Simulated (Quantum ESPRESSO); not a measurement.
# Monolayer InSe: surface electronic structure, part 2 of 6

Wanted: the bands by layer, the work function or ionisation potential, and valence spectra of monolayer InSe.

What experiments report for this system:
- Band energy, splitting at Gamma between upper valence band v and v1 (±3/2): 300 meV (micro-ARPES; exfoliated monolayer under graphene; 100 K; Graphene-covered monolayer; large uncertainty). “Indirect to direct gap crossover in two-dimensional InSe revealed by ARPES”, 2019, arxiv:1901.06943.

Quantum ESPRESSO 7.5; DFT, PBEsol, plane waves, ultrasoft GBRV pseudopotentials, scalar-relativistic (the session's first sound run).

So far, gap on the k-mesh (eV): step 2 (the crystal that the slab is cut from) 0.323.

## (3) Relaxation

System of this step: InSe. The cell holds 4 atoms: 2 Se and 2 In. Its edges and angles: a = 4.000 Å, b = 4.000 Å, c = 20.358 Å, α = 90.0°, β = 90.0°, γ = 120.0°. It derives from InSe. How the cell was made: sheets cut from a layered crystal; 1 sheet. Regions: L1, 1 atom (1 Se); L2, 1 atom (1 In); L3, 1 atom (1 In); rest, 1 atom (1 Se). Vacuum lies along c.

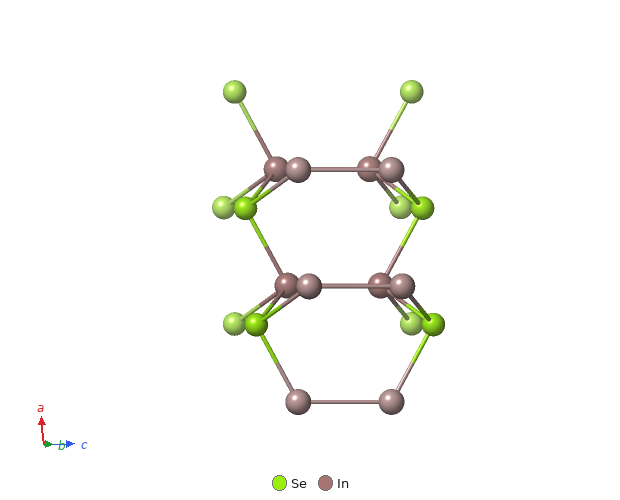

The cell of this step (selenium green, indium brown). 2×1×1 cells are drawn. Some periodic images of atoms are drawn too.

The cut or typed positions aren't at rest, and spectra shift with geometry, so the relaxation comes first. A dispersion term is on.

relax.in

```
&control
  calculation = 'relax'
  prefix = 'pes'
  outdir = './tmp'
  pseudo_dir = './pp'
  tprnfor = .true.
  nstep = 45
  forc_conv_thr = 0.00117
/
&system
  ibrav = 0
  nat = 4
  ntyp = 2
  ecutwfc = 40.0
  ecutrho = 200.0
  occupations = 'smearing'
  nbnd = 27
  smearing = 'fd'
  degauss = 0.00147
  vdw_corr = 'dft-d3'
  dftd3_version = 4
/
&electrons
  conv_thr = 2.4e-08
  mixing_beta = 0.3
  electron_maxstep = 120
  mixing_mode = 'local-TF'
/
&ions
/
ATOMIC_SPECIES
Se 78.9710 se_pbesol_v1.uspp.F.UPF
In 114.8180 in_pbesol_v1.4.uspp.F.UPF
CELL_PARAMETERS angstrom
 4.000000000 0.000000000 0.000000000
 -2.000000000 3.464101615 0.000000000
 0.000000000 0.000000000 20.357712000
ATOMIC_POSITIONS crystal
Se 0.333333333 0.666666667 0.631589247
In 0.666666667 0.333333333 0.569360054
In 0.666666667 0.333333333 0.430805780
Se 0.333333333 0.666666667 0.368410753
K_POINTS automatic
6 6 1 0 0 0
```

The run is started by

```console
OMP_NUM_THREADS=1 mpirun -n 4 pw.x -nk 4 -in relax.in > relax.out
```

The log of the run:

```text
[banner, memory and clock lines left out]
Program PWSCF v.7.5 starts

          URL

     Message from routine setup:
     using ibrav=0 with symmetry is DISCOURAGED, use correct ibrav instead

     G-vector sticks info

     bravais-lattice index     =            0
     lattice parameter (alat)  =       7.5589  a.u.
     unit-cell volume          =    1903.6021 (a.u.)^3
     number of atoms/cell      =            4
     number of atomic types    =            2
     number of electrons       =        38.00
     number of Kohn-Sham states=           27
     kinetic-energy cutoff     =      40.0000  Ry
     charge density cutoff     =     200.0000  Ry
     scf convergence threshold =      2.4E-08
     mixing beta               =       0.3000
     number of iterations used =            8  local-TF  mixing
     energy convergence thresh.=      1.0E-04
     force convergence thresh. =      1.2E-03
     Exchange-correlation= SLA  PW   PSX  PSC
                           (   1   4  10   8   0   0   0)
     nstep                     =           45

     celldm(1)=   7.558904  celldm(2)=   0.000000  celldm(3)=   0.000000
     celldm(4)=   0.000000  celldm(5)=   0.000000  celldm(6)=   0.000000

     crystal axes: (cart. coord. in units of alat)
               a(1) = (   1.000000   0.000000   0.000000 )
               a(2) = (  -0.500000   0.866025   0.000000 )
               a(3) = (   0.000000   0.000000   5.089428 )

     reciprocal axes: (cart. coord. in units 2 pi/alat)
               b(1) = (  1.000000  0.577350 -0.000000 )
               b(2) = (  0.000000  1.154701  0.000000 )
               b(3) = (  0.000000 -0.000000  0.196486 )

     PseudoPot. # 1 for Se read from file:
     ./pp/se_pbesol_v1.uspp.F.UPF
     Pseudo is Ultrasoft + core correction, Zval =  6.0
     Generated by new atomic code, or converted to UPF format
     Using radial grid of  877 points,  6 beta functions with:
                l(1) =   0
                l(2) =   0
                l(3) =   1
                l(4) =   1
                l(5) =   2
                l(6) =   2
     Q(r) pseudized with  8 coefficients,  rinner =    1.300   1.300   1.300
                                                       1.300   1.300

     PseudoPot. # 2 for In read from file:
     ./pp/in_pbesol_v1.4.uspp.F.UPF
     Pseudo is Ultrasoft + core correction, Zval = 13.0
     Generated by new atomic code, or converted to UPF format
     Using radial grid of  889 points,  6 beta functions with:
                l(1) =   0
                l(2) =   0
                l(3) =   1
                l(4) =   1
                l(5) =   2
                l(6) =   2
     Q(r) pseudized with  6 coefficients,  rinner =    1.400   1.400   1.400
                                                       1.400   1.400

     atomic species   valence    mass     pseudopotential
     Se                6.00    78.97100     Se( 1.00)
     In               13.00   114.81800     In( 1.00)

      6 Sym. Ops. (no inversion) found

   Cartesian axes

     site n.     atom                  positions (alat units)
         1        Se     tau(   1) = (  -0.0000000   0.5773503   3.2144280  )
         2        In     tau(   2) = (   0.5000000   0.2886751   2.8977170  )
         3        In     tau(   3) = (   0.5000000   0.2886751   2.1925550  )
         4        Se     tau(   4) = (  -0.0000000   0.5773503   1.8750000  )

     DFT-D3 Dispersion Correction (3-body terms):
       Reference C6 values for interpolation:

         atom   Coordination number   C6
         Se         0.000           427.35
         Se         0.990           427.57
         Se         1.981           421.05
         In         0.000          1515.48
         In         0.963          1357.98
         In         1.938           855.83
         In         2.935           621.66

       Values used:

         atom   Coordination number  R0_AB[au]  C6      C8
         Se         3.013            3.332    421.05  29958.36
         In         4.469            4.027    621.66  91928.85
         In         4.468            4.027    621.66  91928.85
         Se         3.011            3.332    421.05  29958.36

         Molecular C6 ( Ry / a.u.^6 ) =      8254.71

     number of k points=     7  Fermi-Dirac smearing, width (Ry)=  0.0015
                       cart. coord. in units 2pi/alat
        k(    1) = (   0.0000000   0.0000000   0.0000000), wk =   0.0555556
        k(    2) = (   0.0000000   0.1924501   0.0000000), wk =   0.3333333
        k(    3) = (   0.0000000   0.3849002   0.0000000), wk =   0.3333333
        k(    4) = (   0.0000000  -0.5773503   0.0000000), wk =   0.1666667
        k(    5) = (   0.1666667   0.2886751   0.0000000), wk =   0.3333333
        k(    6) = (   0.1666667   0.4811252   0.0000000), wk =   0.6666667
        k(    7) = (   0.3333333   0.5773503   0.0000000), wk =   0.1111111

     Dense  grid:    90569 G-vectors     FFT dimensions: (  36,  36, 180)

     Smooth grid:    65075 G-vectors     FFT dimensions: (  32,  32, 160)

     Initial potential from superposition of free atoms

     starting charge      34.9999, renormalised to      38.0000

     negative rho (up, down):  3.316E-04 0.000E+00
     Starting wfcs are   26 randomized atomic wfcs +    1 random wfcs

     per-process dynamical memory:    75.3 Mb

     Self-consistent Calculation

     iteration #  1     ecut=    40.00 Ry     beta= 0.30
     Davidson diagonalization with overlap
     ethr =  1.00E-02,  avg # of iterations =  6.1

     negative rho (up, down):  1.283E-05 0.000E+00

     total energy              =    -353.80907693 Ry
     estimated scf accuracy    <       4.18441395 Ry

     iteration #  2     ecut=    40.00 Ry     beta= 0.30
     Davidson diagonalization with overlap
     ethr =  1.00E-02,  avg # of iterations =  1.0

     negative rho (up, down):  4.751E-06 0.000E+00

     total energy              =    -352.81368276 Ry
     estimated scf accuracy    <       2.05418123 Ry

     iteration #  3     ecut=    40.00 Ry     beta= 0.30
     Davidson diagonalization with overlap
     ethr =  5.41E-03,  avg # of iterations =  2.0

     negative rho (up, down):  6.163E-06 0.000E+00

     total energy              =    -353.16469740 Ry
     estimated scf accuracy    <       0.07694370 Ry

     iteration #  4     ecut=    40.00 Ry     beta= 0.30
     Davidson diagonalization with overlap
     ethr =  2.02E-04,  avg # of iterations =  7.7

     negative rho (up, down):  3.071E-06 0.000E+00

     total energy              =    -353.16814451 Ry
     estimated scf accuracy    <       0.02111944 Ry

[...]
k = 0.3333 0.5774 0.0000 (  8094 PWs)   bands (ev):

[...]
6.2985   6.3683   6.7924

     the Fermi energy is    -0.0674 ev

!    total energy              =    -353.17244360 Ry
[...]
smearing contrib. (-TS)   =      -0.00000000 Ry
     internal energy E=F+TS    =    -353.17244360 Ry

     The total energy is F=E-TS. E is the sum of the following terms:
     one-electron contribution =   -1158.78817872 Ry
     hartree contribution      =     594.49504192 Ry
     xc contribution           =    -133.58222963 Ry
     ewald contribution        =     344.76151358 Ry
     DFT-D3 Dispersion         =      -0.05859075 Ry

     convergence has been achieved in  11 iterations

[...]
Forces acting on atoms (cartesian axes, Ry/au):

     atom    1 type  1   force =     0.00000000    0.00000000   -0.00260872
     atom    2 type  2   force =     0.00000000    0.00000000    0.00147976
     atom    3 type  2   force =     0.00000000    0.00000000   -0.00124798
     atom    4 type  1   force =     0.00000000    0.00000000    0.00237694

     Total force =     0.004025     Total SCF correction =     0.000017
     Energy error            =      5.6E-05 Ry
     Gradient error          =      2.6E-03 Ry/Bohr

     number of scf cycles    =   7
     number of bfgs steps    =   6

     energy             old  =    -353.1723879398 Ry
     energy             new  =    -353.1724435992 Ry

     CASE: energy            _new < energy            _old

     new trust radius        =       0.0162048124 bohr
     new conv_thr            =       0.0000000002 Ry

ATOMIC_POSITIONS (crystal)
Se               0.3333333330        0.6666666670        0.6303731162
In               0.6666666670        0.3333333330        0.5677155025
In               0.6666666670        0.3333333330        0.4323481503
Se               0.3333333330        0.6666666670        0.3697290650

     XML data file
     NEW-OLD atomic charge density approx. for the potential

[...]
per-process dynamical memory:    80.3 Mb

     Self-consistent Calculation

[...]
total energy              =    -353.17248730 Ry
[...]
iteration #  4     ecut=    40.00 Ry     beta= 0.30
     Davidson diagonalization with overlap
     ethr =  4.90E-09,  avg # of iterations =  5.0

[...]
total energy              =    -353.17248881 Ry
     estimated scf accuracy    <       0.00000112 Ry

     iteration #  5     ecut=    40.00 Ry     beta= 0.30
     Davidson diagonalization with overlap
     ethr =  2.95E-09,  avg # of iterations =  1.4

     negative rho (up, down):  2.587E-04 0.000E+00

     total energy              =    -353.17248880 Ry
     estimated scf accuracy    <       0.00000042 Ry

     iteration #  6     ecut=    40.00 Ry     beta= 0.30
     Davidson diagonalization with overlap
     ethr =  1.10E-09,  avg # of iterations =  1.7

     negative rho (up, down):  2.847E-04 0.000E+00

     total energy              =    -353.17248881 Ry
     estimated scf accuracy    <       0.00000018 Ry

     iteration #  7     ecut=    40.00 Ry     beta= 0.30
     Davidson diagonalization with overlap
     ethr =  4.62E-10,  avg # of iterations =  1.7

     negative rho (up, down):  2.976E-04 0.000E+00

     total energy              =    -353.17248881 Ry
     estimated scf accuracy    <       0.00000006 Ry

     iteration #  8     ecut=    40.00 Ry     beta= 0.30
     Davidson diagonalization with overlap
     ethr =  1.69E-10,  avg # of iterations =  1.9

     negative rho (up, down):  3.331E-04 0.000E+00

     total energy              =    -353.17248879 Ry
     estimated scf accuracy    <       0.00000003 Ry

     iteration #  9     ecut=    40.00 Ry     beta= 0.30
     Davidson diagonalization with overlap
     ethr =  8.49E-11,  avg # of iterations =  2.0

     negative rho (up, down):  3.486E-04 0.000E+00

     total energy              =    -353.17248878 Ry
     estimated scf accuracy    <          4.3E-09 Ry

     iteration # 10     ecut=    40.00 Ry     beta= 0.30
     Davidson diagonalization with overlap
     ethr =  1.14E-11,  avg # of iterations =  3.4

     negative rho (up, down):  3.541E-04 0.000E+00

     total energy              =    -353.17248877 Ry
     estimated scf accuracy    <          9.1E-10 Ry

     iteration # 11     ecut=    40.00 Ry     beta= 0.30
     Davidson diagonalization with overlap
     ethr =  2.39E-12,  avg # of iterations =  2.0

     negative rho (up, down):  3.566E-04 0.000E+00

     End of self-consistent calculation

          k = 0.0000 0.0000 0.0000 (  8171 PWs)   bands (ev):

[...]
4.4255   5.0752   5.1984

          k = 0.0000 0.1925 0.0000 (  8167 PWs)   bands (ev):

[...]
4.5765   4.8360   5.5351

          k = 0.0000 0.3849 0.0000 (  8127 PWs)   bands (ev):

[...]
5.3937   5.4744   6.2030

          k = 0.0000-0.5774 0.0000 (  8118 PWs)   bands (ev):

[...]
5.8823   6.3505   6.7737

          k = 0.1667 0.2887 0.0000 (  8143 PWs)   bands (ev):

[...]
-14.7849 -14.6388 -13.1977 -13.0769  -6.5360  -5.1295  -3.7191  -2.9743
    -2.9231  -2.6812  -1.3941   1.8927   2.0423   3.0760   3.9868   4.0275
     4.6130   5.2859   5.6405

          k = 0.1667 0.4811 0.0000 (  8112 PWs)   bands (ev):

   -15.3932 -15.2843 -15.2196 -15.0835 -14.9860 -14.9118 -14.9091 -14.8350
   -14.7920 -14.6059 -12.7116 -12.6223  -6.7943  -5.9489  -3.9459  -3.4281
    -3.3698  -2.7044  -2.0160   1.4779   1.7332   3.0254   3.6675   4.0848
     5.3521   6.2722   6.3132

          k = 0.3333 0.5774 0.0000 (  8094 PWs)   bands (ev):

   -15.4045 -15.3020 -15.2180 -15.0961 -14.9700 -14.9251 -14.9107 -14.8156
   -14.8106 -14.5993 -12.5343 -12.4586  -6.7918  -5.9929  -4.4782  -4.1324
    -3.0613  -2.5662  -2.3911   1.2541   1.9695   2.7863   3.7854   5.2257
     6.3277   6.3529   6.7913

     the Fermi energy is    -0.0703 ev

!    total energy              =    -353.17248876 Ry
     estimated scf accuracy    <          1.5E-10 Ry
     smearing contrib. (-TS)   =      -0.00000000 Ry
     internal energy E=F+TS    =    -353.17248876 Ry

     The total energy is F=E-TS. E is the sum of the following terms:
     one-electron contribution =   -1161.13940539 Ry
     hartree contribution      =     595.66927120 Ry
     xc contribution           =    -133.58890121 Ry
     ewald contribution        =     345.94522124 Ry
     DFT-D3 Dispersion         =      -0.05867460 Ry

     convergence has been achieved in  11 iterations

     negative rho (up, down):  3.566E-04 0.000E+00

     Forces acting on atoms (cartesian axes, Ry/au):

     atom    1 type  1   force =     0.00000000    0.00000000   -0.00084049
     atom    2 type  2   force =     0.00000000   -0.00000000    0.00063803
     atom    3 type  2   force =     0.00000000    0.00000000   -0.00043102
     atom    4 type  1   force =     0.00000000    0.00000000    0.00063348

     Total force =     0.001304     Total SCF correction =     0.000021
     Energy error            =      4.5E-05 Ry
     Gradient error          =      8.4E-04 Ry/Bohr

     bfgs converged in   8 scf cycles and   7 bfgs steps
     (criteria: energy <  1.0E-04 Ry, force <  1.2E-03 Ry/Bohr)

     End of BFGS Geometry Optimization

     Final energy             =    -353.1724887611 Ry

     File ./tmp/pes.bfgs deleted, as requested
Begin final coordinates

ATOMIC_POSITIONS (crystal)
Se               0.3333333330        0.6666666670        0.6303731162
In               0.6666666670        0.3333333330        0.5677155025
In               0.6666666670        0.3333333330        0.4323481503
Se               0.3333333330        0.6666666670        0.3697290650
End final coordinates

     XML data file, charge density, pseudopotentials, collected wavefunctions

                                        0.00s GPU  (     696 calls)
```

It took 1.9 min on 4 MPI ranks of Intel Xeon Platinum 8488C (Sapphire Rapids), shared host; 7.7 min of CPU time.

The steps of the relaxation:

| step | energy less that of the first step (eV) | largest force (eV/Å) |
| --- | --- | --- |
| 1 | 0.0000 | 0.3519 |
| 2 | -0.0040 | 0.2356 |
| 3 | -0.0067 | 0.1201 |
| 4 | -0.0084 | 0.1145 |
| 5 | -0.0090 | 0.1090 |
| 6 | -0.0096 | 0.0945 |
| 7 | -0.0103 | 0.0671 |
| 8 | -0.0110 | 0.0216 |

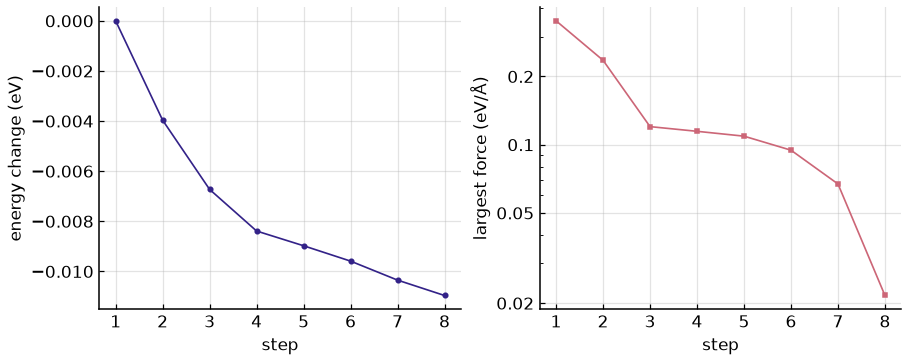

Energy and largest force along the relaxation.

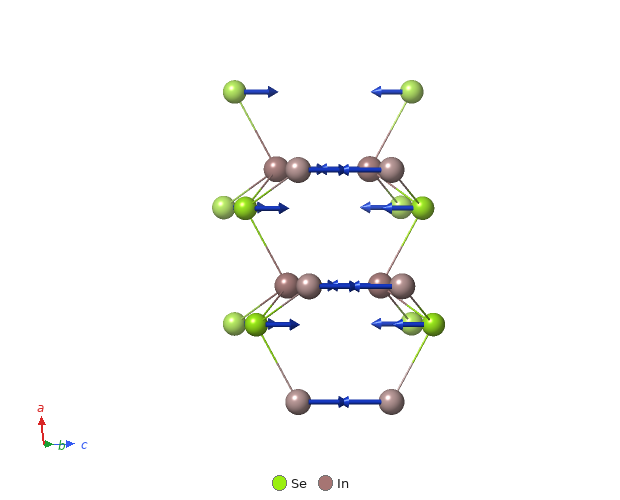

Displacements in the relaxation, exaggerated; the longest in the cell stands for 0.03 Å. 2×1×1 cells are drawn. Some periodic images of atoms are drawn too.

The atoms that moved most (Å):

| atom | dx | dy | dz | length |
| --- | --- | --- | --- | --- |
| In2 | 0.000 | 0.000 | -0.033 | 0.033 |
| In3 | 0.000 | 0.000 | 0.031 | 0.031 |
| Se4 | 0.000 | 0.000 | 0.027 | 0.027 |
| Se1 | 0.000 | 0.000 | -0.025 | 0.025 |

The relaxed structure:

```cif
data_structure
_symmetry_space_group_name_H-M 'P 1'
_symmetry_Int_Tables_number 1
_cell_length_a 4.0000
_cell_length_b 4.0000
_cell_length_c 20.3577
_cell_angle_alpha 90.000
_cell_angle_beta 90.000
_cell_angle_gamma 120.000
_cell_volume 282.08
loop_
_atom_site_label
_atom_site_type_symbol
_atom_site_fract_x
_atom_site_fract_y
_atom_site_fract_z
_atom_site_occupancy
Se1 Se 0.33333 0.66667 0.63037 1
In2 In 0.66667 0.33333 0.56772 1
In3 In 0.66667 0.33333 0.43235 1
Se4 Se 0.33333 0.66667 0.36973 1
```

This step gave:

| Quantity | Value |
| --- | --- |
| free energy | -4805.1565 eV |
| Fermi energy | -0.07025 eV |
| gap on the k-mesh | 1.607 eV |

The relaxation ends 2.7 meV an atom lower, with a largest force of 0.022 eV/Å.

[end of part 2 of 6]

[Logs are printed without paths, hosts, clocks, repeated set-up lines and the standing remarks that a program may print on its own settings, such as how far it seeks lower states.]

[Hosts, paths, dates, database ids (printed as entryN), source tags and the programs' standing remarks are cut or masked in the printed files.]

[Maps of the electrostatic potential energy from the unnamed code leave out the sawtooth potential of an applied field or a dipole correction, so their vacuum need not be flat; work functions include it.]
